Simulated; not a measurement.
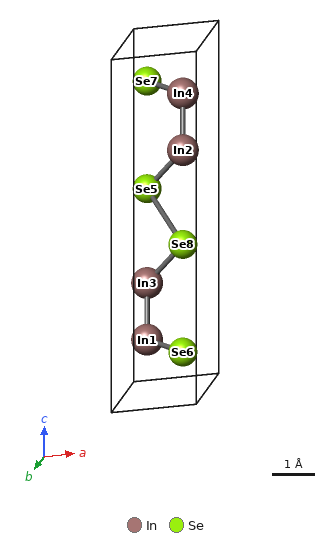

The input geometry (ball-and-stick view of the cell of the calculation, seen at an oblique angle; atoms are numbered from 1 in the order of the input).

**Run report: InSe, single-point calculation**

InSe (P6₃/mmc, 8 atoms in the cell), computed with DFT, r2SCAN, plane waves, PAW, no spin polarisation.

The structure derives from an entry of the Crystallography Open Database. Some settings of this run were made unusual or wrong on purpose. Figures and captions count atoms from 1; the log counts them from 0 in places.

## Input file
```yaml
crystal:
  lattice:
    - [2.14044091, 0.0, 0.0]
    - [-1.07022046, 1.85367621, 0.0]
    - [0.0, 0.0, 9.22276867]
  atoms:
    - { symbol: In, position: [0.3333333333, 0.6666666667, 0.1697270312] }
    - { symbol: In, position: [0.6666666667, 0.3333333333, 0.6697270312] }
    - { symbol: In, position: [0.3333333333, 0.6666666667, 0.3302729688] }
    - { symbol: In, position: [0.6666666667, 0.3333333333, 0.8302729688] }
    - { symbol: Se, position: [0.3333333333, 0.6666666667, 0.597562835] }
    - { symbol: Se, position: [0.6666666667, 0.3333333333, 0.097562835] }
    - { symbol: Se, position: [0.3333333333, 0.6666666667, 0.902437165] }
    - { symbol: Se, position: [0.6666666667, 0.3333333333, 0.402437165] }
basis:
  ecutwfc: 500
kpoints:
  mp_grid: { grid: [12, 12, 2] }
hamiltonian:
  xc: r2scan
scf:
  occupations: { method: gaussian, width: 0.02 }
  max_iter: 50
output:
  forces: true
  eigenvalues: true
  stress: true
```

Machine: 1 thread of Arm Neoverse V1, 24 GiB of memory available, shared host.

Command:
```bash
dft run input.yaml --threads 1 --pin off --max-ram 3072MiB --backend cpu --events-out ev --progress --plain --runs-dir out
```

## Log
```
Engine: dft, aarch64-unknown-linux-gnu
Pseudopotentials: kind: paw
Pseudopotential: In, paw, valence charge 13, recommended cutoff 500 eV (meta_gga), In.paw
Pseudopotential: Se, paw, valence charge 16, recommended cutoff 500 eV (meta_gga), Se.paw
Functional definition: r2SCAN
  parameter k0 = 0.174
  parameter k1 = 0.065
  parameter a1 = 4.9479
  exchange = r2scan_x(k0 = k0, k1 = k1, a1 = a1)
  correlation = r2scan_c
Crystal: 8 atoms, lattice volume = 36.593 Å³
Basis set: ecut = 500 eV, 909 PW (Γ), exchange–correlation on 64×64×288 points (64 copies of the dense FFT grid, shifted against one another)
Bands: 70, of which v1, the nominal top of the filled ones, is band 58 counted from 1 (57 counted from 0)
Symmetry: 24 space group operations
Space group: P63/mmc (ITA 194), of the structure as read, at distance tolerance 3.3e-5 Å
k-points: 38 of 288
Non-local potential: In, projectors of the file, l = 0: 2, l = 1: 2, l = 2: 2, l = 3: 2
Non-local potential: Se, projectors of the file, l = 0: 2, l = 1: 2, l = 2: 3, l = 3: 1
PAW form: soft (Blöchl's): semilocal exchange-correlation on the pseudo side does not see the compensation charge
PAW frozen core: In, regenerated for the run's functional (the file was generated under x = pbe(κ = 0.804, μ = 0.2195149727645171), c = pbe(β = 0.06672455060314922))
PAW frozen core: Se, regenerated for the run's functional (the file was generated under x = pbe(κ = 0.804, μ = 0.2195149727645171), c = pbe(β = 0.06672455060314922))
PAW one-centre angular grid: In, 590 points (default); XC on 289 of its mesh's 2783 points in the sphere
PAW one-centre angular grid: Se, 590 points (default); XC on 160 Gauss nodes
Initial density: superposition of atomic densities (neutral atoms: chi_scale 0, normalization atom), corrected by the library's trained network
Initial wavefunctions: pseudopotential atomic-orbital guess
Functional: x = r2scan, c = r2scan; τ floored in thin density (d = 2e-4 eV/Å³)
SCF iter   1: F=—  HF=-43796.664776 eV  |F-HF|=—  |Δ(HF+E_count)|=         —  Δρ=7.17e-1  dr2=3.99e2  dr2_τ=1.84e1  ethr=1.77e-3  ⟨swp⟩=37.4  Hψ=36617  notcnv=0  defer=34
preconditioner: auto → none  [insulator: Δε(μ)=0.036 eV  Ē_g=46.766 eV  σ=0.020 eV  W_gap=0.59  n_scr=8 (ndim 8)  ℏωp=66.1 eV  f_vac=0.000  D(μ)=6.57/eV (n_scr^D=94)  ε∞_Penn≈3.0]
SCF iter   2: F=—  HF=-43817.514215 eV  |F-HF|=—  |Δ(HF+E_count)|=    2.08e1  Δρ=7.45e-1  dr2=7.71e2  dr2_τ=3.03e1  ethr=1.77e-3  ⟨swp⟩=24.4  Hψ=26775  notcnv=0  defer=322
SCF iter   3: F=—  HF=-43683.527615 eV  |F-HF|=—  |Δ(HF+E_count)|=    1.34e2  Δρ=2.31e-1  dr2=9.93e0  dr2_τ=6.98e-1  ethr=1.77e-3  ⟨swp⟩=21.0  Hψ=20842  notcnv=0  defer=309
SCF iter   4: F=—  HF=-43682.010070 eV  |F-HF|=—  |Δ(HF+E_count)|=    1.52e0  Δρ=7.46e-2  dr2=2.47e0  dr2_τ=2.19e-1  ethr=1.77e-3  ⟨swp⟩=12.3  Hψ=9688  notcnv=0  defer=261
SCF iter   5: F=—  HF=-43681.728598 eV  |F-HF|=—  |Δ(HF+E_count)|=   2.81e-1  Δρ=1.62e-2  dr2=2.05e-1  dr2_τ=3.92e-2  ethr=1.77e-3  ⟨swp⟩=11.6  Hψ=7701  notcnv=0  defer=180
automatic band count: iteration 5 solves 68 bands in place of 70: the levels show a gap, and the empty bands left out lie too high to hold charge; the band table lists the bands solved (type scf.n_extra_bands for more)
SCF iter   6: F=—  HF=-43681.710358 eV  |F-HF|=—  |Δ(HF+E_count)|=   1.82e-2  Δρ=5.93e-3  dr2=2.70e-2  dr2_τ=4.66e-4  ethr=1.77e-4  ⟨swp⟩=9.9  Hψ=7757  notcnv=0  defer=183
SCF iter   7: F=—  HF=-43681.709373 eV  |F-HF|=—  |Δ(HF+E_count)|=   9.85e-4  Δρ=1.18e-3  dr2=1.12e-3  dr2_τ=6.48e-5  ethr=2.33e-5  ⟨swp⟩=11.9  Hψ=8833  notcnv=0  defer=182
SCF iter   8: F=—  HF=-43681.709611 eV  |F-HF|=—  |Δ(HF+E_count)|=   2.39e-4  Δρ=3.25e-4  dr2=1.06e-5  dr2_τ=1.88e-6  ethr=9.63e-7  ⟨swp⟩=18.1  Hψ=14981  notcnv=0  defer=193
automatic band count: iteration 8 solves 70 bands in place of 68: the levels no longer show a gap clear of their residuals, so the SCF keeps every band
SCF iter   9: F=—  HF=-43681.709623 eV  |F-HF|=—  |Δ(HF+E_count)|=   1.18e-5  Δρ=8.76e-5  dr2=2.96e-6  dr2_τ=2.21e-7  ethr=9.16e-9  ⟨swp⟩=7.1  Hψ=10888  notcnv=0  defer=190
SCF iter  10: F=—  HF=-43681.709623 eV  |F-HF|=—  |Δ(HF+E_count)|=   2.36e-7  Δρ=1.70e-5  dr2=2.79e-7  dr2_τ=1.28e-8  ethr=2.55e-9  ⟨swp⟩=5.2  Hψ=6969  notcnv=0  defer=190
SCF iter  11: F=-43681.709623 eV  HF=-43681.709623 eV  |F-HF|=2.33e-8  |Δ(HF+E_count)|=  6.40e-10  Δρ=6.00e-6  dr2=2.52e-8  dr2_τ=1.41e-9  ethr=8.62e-11  ⟨swp⟩=60.0  Hψ=57743  notcnv=0
SCF 1 converged in 11 iterations: F = -43681.709623 eV  dr2 = 2.52e-8
  greatest PAW one-centre occupation: 1.041 electrons in one spin orbital (limit 2), on the In atom at site 2 (counted from 0), in its partial waves of l = 2
```

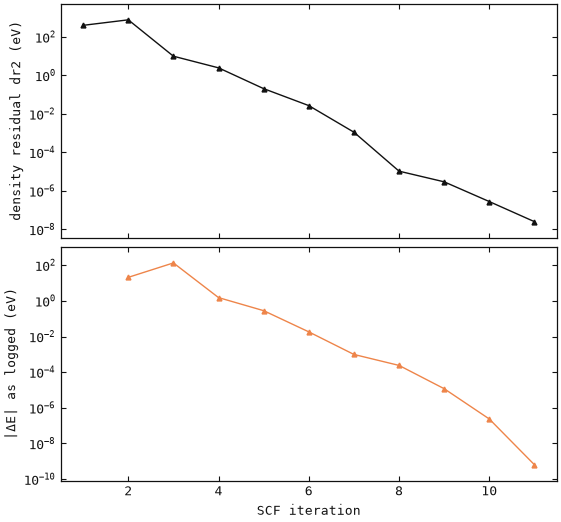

Convergence of the self-consistent field: density residual dr2 and size of the energy change against the SCF iteration. The residual falls almost steadily, with no more than small rises.

```
SCF converged after 11 iterations
Free energy (F): -43681.709623 eV
Harris-Foulkes:  -43681.709623 eV  (|F-HF|=2.33e-8)
Internal energy: -43681.707885 eV  (E = F + TS)
E sigma→0 (E₀):  -43681.708754 eV
Entropy (-TS):   -0.001737 eV (-0.217 meV/atom)
Fermi energy:    69.639097 eV
--- Per-component energies (eV) ---
  E_band       = 3557.715812
  E_kinetic    = 2173.820985
  E_local      = -2992.405363  (includes V_loc(G=0)·N_el)
  E_nonlocal   = -386.966342
  E_hartree    = 3268.462966
  E_xc         = -1408.515656
  E_vxc        = -1142.687173  (∫ρ·V_xc dr)
  E_paw        = -24650.334529  (= ΣΔE_a)
  E_vpaw       = -699.866367  (= ΣTr[D̂ρ^β])
  E_aug_tail   = -0.000788  (compensation charges beyond the density's cutoff)
  E_vtau       = 68.889830  (kinetic-family band-sum trace: ∫τ·v_τ [+ j·A + Jᵃ·Aᵃ] dr)
  E_ewald      = -19682.572260
  E_core_change = -3.196898  (= ΣΔE_core)
  E_smearing   = -0.001737  (= −TS)
  E_closure    = 0.000000  (closes the sum)
  Σ components = -43681.709623   (vs F -43681.709623, Δ=0.00e0)
--- Forces (eV/Å), atoms counted from 1 ---
  atom   1  In     0.00000000    -0.00000000    73.90021927
  atom   2  In     0.00000000     0.00000000    73.90021927
  atom   3  In    -0.00000000    -0.00000000   -73.90021927
  atom   4  In    -0.00000000     0.00000000   -73.90021927
  atom   5  Se    -0.00000000    -0.00000000  -187.92417040
  atom   6  Se    -0.00000000     0.00000000  -187.92417040
  atom   7  Se     0.00000000    -0.00000000   187.92417040
  atom   8  Se     0.00000000     0.00000000   187.92417040
  max |Σ_I F_I| component: 5.55e-16 eV/Å
--- Stress (GPa, compression-positive) ---
     5651.267911      -0.000000       0.000000
       -0.000000    5651.267911       0.000000
        0.000000       0.000000    4655.919616
  P = ⅓ Tr σ = 5319.4851 GPa (53194.851 kbar)
--- Band table (eV; the first three rows and the last of 38) ---
  k-point 0: bands = ["3.6061", "3.6061", "3.6218", "3.6218", "3.7185", "3.7185", "3.7315", "3.7315", "4.3082", "4.3082", "4.3496", "4.3496", "4.4039", "4.4039", "4.4414", "4.4414", "4.6803", "4.7160", "4.8154", "4.8289", "26.1845", "26.4552", "30.2389", "30.6282", "31.1834", "32.2599", "32.2599", "32.2880", "32.2880", "33.2912", "33.2912", "33.2926", "33.3221", "33.3221", "34.0653", "34.0653", "34.0878", "34.0878", "36.1790", "41.0438", "41.0438", "41.1199", "41.1199", "42.3696", "43.4086", "48.2196", "58.4807", "58.9815", "63.4287", "63.5565", "66.1919", "66.6688", "71.0648", "71.0648", "71.2228", "71.2228", "71.8298", "72.3476", "74.8799", "74.8799", "75.3137", "75.3137", "75.9065", "75.9065", "77.2904", "77.2904", "77.8905", "80.0036", "80.8135", "80.8135"]
  k-point 1: bands = ["3.6140", "3.6140", "3.6140", "3.6140", "3.7257", "3.7257", "3.7257", "3.7257", "4.3250", "4.3250", "4.3250", "4.3250", "4.4268", "4.4268", "4.4268", "4.4268", "4.6975", "4.6975", "4.8233", "4.8233", "26.3223", "26.3223", "30.3607", "30.3607", "32.0427", "32.0427", "32.2749", "32.2749", "32.2749", "32.2749", "33.3063", "33.3063", "33.3063", "33.3063", "34.0794", "34.0794", "34.0794", "34.0794", "38.6798", "38.6798", "41.0805", "41.0805", "41.0805", "41.0805", "46.6841", "46.6841", "58.6825", "58.6825", "63.4972", "63.4972", "66.4110", "66.4110", "71.2942", "71.2942", "71.2942", "71.2942", "72.2668", "72.2668", "74.1111", "74.1111", "74.1111", "74.1111", "78.1327", "78.1327", "78.1327", "78.1327", "78.5230", "78.5230", "80.9519", "80.9519"]
  k-point 2: bands = ["3.5767", "3.5999", "3.6231", "3.6439", "3.6952", "3.7144", "3.7315", "3.7506", "4.2956", "4.3455", "4.3462", "4.3843", "4.3938", "4.4370", "4.4444", "4.4792", "4.7039", "4.7331", "4.8315", "4.8432", "26.4436", "26.7288", "30.5410", "30.9588", "31.1937", "31.9271", "31.9795", "32.5178", "32.5680", "32.7618", "33.0876", "33.2052", "33.2317", "33.2944", "33.8626", "34.0930", "34.3514", "34.3842", "36.3694", "40.3318", "40.9083", "40.9921", "41.0274", "43.0821", "43.8803", "48.9822", "58.9066", "58.9093", "64.1526", "64.3252", "66.4896", "67.0594", "68.7401", "70.0032", "71.2315", "71.6749", "72.0741", "72.3537", "72.5243", "73.0529", "74.2882", "75.4930", "76.0092", "76.2776", "76.7956", "77.0517", "78.3392", "78.8170", "80.9926", "82.0441"]
  k-point 37: bands = ["3.5378", "3.5378", "3.5987", "3.5987", "4.0361", "4.0361", "4.1285", "4.1285", "4.3960", "4.3960", "4.4386", "4.4386", "4.7247", "4.7247", "4.8457", "4.8457", "4.8990", "4.8990", "4.9637", "4.9637", "28.0499", "28.0499", "28.1546", "28.1546", "30.7968", "30.7968", "30.9642", "30.9642", "31.9446", "31.9446", "33.2806", "33.2806", "33.7788", "33.7788", "37.4777", "37.4777", "38.3017", "38.3017", "41.4307", "41.4307", "48.7914", "48.7914", "49.7548", "49.7548", "50.7526", "50.7526", "54.9815", "54.9815", "56.4004", "56.4004", "57.9771", "57.9771", "61.1558", "61.1558", "62.8926", "62.8926", "63.4032", "63.4032", "68.8872", "68.8872", "70.0755", "70.0755", "75.3968", "75.3968", "76.6829", "76.6829", "78.1073", "78.1073", "80.3682", "80.3682"]
```

## What the run reported

| quantity | value |
| --- | --- |
| outcome | converged |
| space group (tolerance 0.01 Å) | P6₃/mmc (194) |
| electrons treated | 116 |
| free energy | −43681.7096 eV |
| Fermi energy | 69.639 eV |
| gap on the k-point mesh | none (metallic) |
| pressure | 5319.49 GPa |
| largest force (length of the vector) | 187.924 eV/Å |
| wall time | 51 s |
| peak memory | 0.47 GiB |

## Diagnosis

The input was spoiled on purpose: a lattice far too small (`crystal.lattice`). The atoms are squeezed together and the pressure is enormous. The run converged all the same; its numbers are those of the faulty input and shouldn't be used.
